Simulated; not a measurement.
# Ta_Hf in HfO₂: formation energy and charge states

Ta on a Hf site (Ta_Hf) in HfO₂ (P2₁/c), in a supercell of 96 atoms. The total energies were computed with r²SCAN. Formation energies are given with chemical potentials of the pure elements. For Hf that is the Hf-rich limit. Other conditions shift all charge states alike, by an amount that depends on the compounds of Ta too. The solid line is the lowest formation energy, dotted lines continue each charge state, and the slope is the charge.

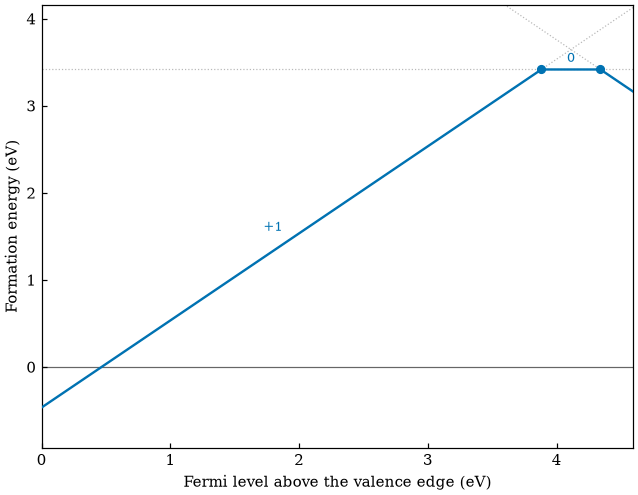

As the Fermi level rises through the gap, the lowest state goes +1 → 0 → −1. The transition levels are ε(+1/0) = 3.88 eV and ε(0/−1) = 4.34 eV, counted from the valence edge. The formation energy is negative below about 0.5 eV; the crystal would take up the defect until the Fermi level leaves that range.

Charge states from +1 to −1 were run. The corrections for finite cell size reach 0.15 eV. The gap is 4.60 eV in r²SCAN, as a rule still less than the measured one. The chemical potential of Ta is that of the pure element; where a compound with the host's elements holds it more firmly, the true limit is lower, which raises all these energies alike and leaves the levels alone.

Measured cost of this study's runs, whether or not they are used above, on shared hosts:

| run | level | formula | atoms | charge | k-mesh | cutoff | hardware | runs | wall time |
| --- | --- | --- | --- | --- | --- | --- | --- | --- | --- |
| relaxation of atoms | r2SCAN | Hf31TaO64 | 96 | -1 | 1×1×1 | 500 eV | 1 × NVIDIA H100 80GB HBM3 with 5 threads of AMD EPYC 7R13 (Zen 3) | 1 | 32 s |
| relaxation of atoms | r2SCAN, spin-polarised | Hf31TaO64 | 96 | 0 | 1×1×1 | 500 eV | 1 × NVIDIA H100 80GB HBM3 with 5 threads of AMD EPYC 7R13 (Zen 3) | 1 | 34 s |
| relaxation of atoms | r2SCAN | Hf31TaO64 | 96 | +1 | 1×1×1 | 500 eV | 1 × NVIDIA H100 80GB HBM3 with 5 threads of AMD EPYC 7R13 (Zen 3) | 1 | 18 s |
| relaxation of atoms | r2SCAN, spin-polarised | Hf31TaO64 | 96 | -1 | 1×1×1 | 500 eV | 1 × NVIDIA H100 80GB HBM3 with 5 threads of AMD EPYC 7R13 (Zen 3) | 1 | 31 s |
| relaxation of atoms | r2SCAN | HfO2 | 24 | 0 | 1×2×2 | 500 eV | 5 threads of AMD EPYC 7R13 (Zen 3) | 1 | 13 s |
| SCF and bands | r2SCAN | HfO2 | 12 | 0 | 6×6×6 | 500 eV | 5 threads of AMD EPYC 7R13 (Zen 3) | 2 | 50 to 51 s each |
| SCF, from a saved state | r2SCAN | Hf31TaO64 | 96 | -1 | 2×2×2 | 500 eV | 1 × NVIDIA H100 80GB HBM3 with 5 threads of AMD EPYC 7R13 (Zen 3) | 1 | 18 s |
| SCF, from a saved state | r2SCAN, spin-polarised | Hf31TaO64 | 96 | 0 | 2×2×2 | 500 eV | 1 × NVIDIA H100 80GB HBM3 with 5 threads of AMD EPYC 7R13 (Zen 3) | 3 | 13 to 15 s each |
| SCF and fields at the nuclei, from a saved state | r2SCAN, spin-polarised | Hf31TaO64 | 96 | 0 | 2×2×2 | 500 eV | 1 × NVIDIA H100 80GB HBM3 with 5 threads of AMD EPYC 7R13 (Zen 3) | 1 | 43 s |
| SCF, from a saved state | r2SCAN | Hf31TaO64 | 96 | +1 | 2×2×2 | 500 eV | 1 × NVIDIA H100 80GB HBM3 with 5 threads of AMD EPYC 7R13 (Zen 3) | 1 | 16 s |
| SCF and fields at the nuclei, from a saved state | r2SCAN, spin-polarised | Hf31TaO64 | 96 | -1 | 2×2×2 | 500 eV | 1 × NVIDIA H100 80GB HBM3 with 5 threads of AMD EPYC 7R13 (Zen 3) | 1 | 42 s |
| SCF | r2SCAN | HfO2 | 24 | 0 | 2×4×4 | 500 eV | 5 threads of AMD EPYC 7R13 (Zen 3) | 1 | 15 s |
| place-levels (post-processing) | r2SCAN | Hf31TaO64 | 96 | 0 | – | – | 5 threads of AMD EPYC 7R13 (Zen 3) | 1 | 0.58 s |

Each time is that of one step. Some steps read the files of earlier runs, which need not all be listed here.
